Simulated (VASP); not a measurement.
# Bands of LaZnSbO along high-symmetry lines, by element

LaZnSbO (space group P4/nmm, No. 129), with a = 4.130 Å and c = 9.401 Å. Calculated in VASP with the LDA functional (7 × 7 × 3 k-points). The size of the dots shows how much of each state lies on each element, as shares of the weight projected on atoms.

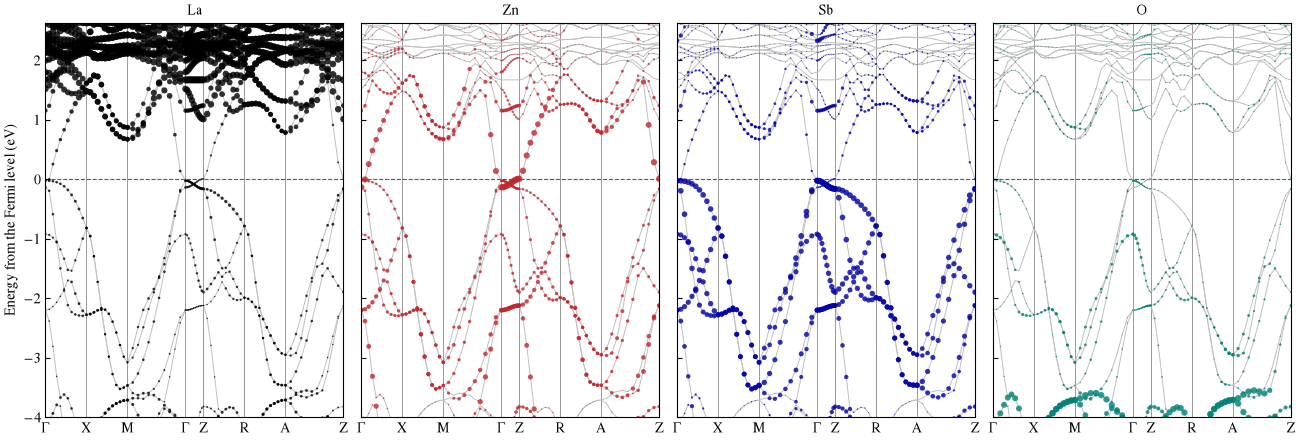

Within 0.3 eV of the Fermi level the states on these lines have 50 % of their weight on Sb, 34 % on Zn, 13 % on La and 4 % on O. No spin–orbit coupling is included, which for Sb changes the bands noticeably.

Measured cost: 74 s on 8 MPI ranks of Intel Xeon 6975P-C (Granite Rapids), shared host (VASP, SCF and bands, LDA, LaZnSbO, 8 atoms, k-mesh 7×7×3, cutoff 520 eV).
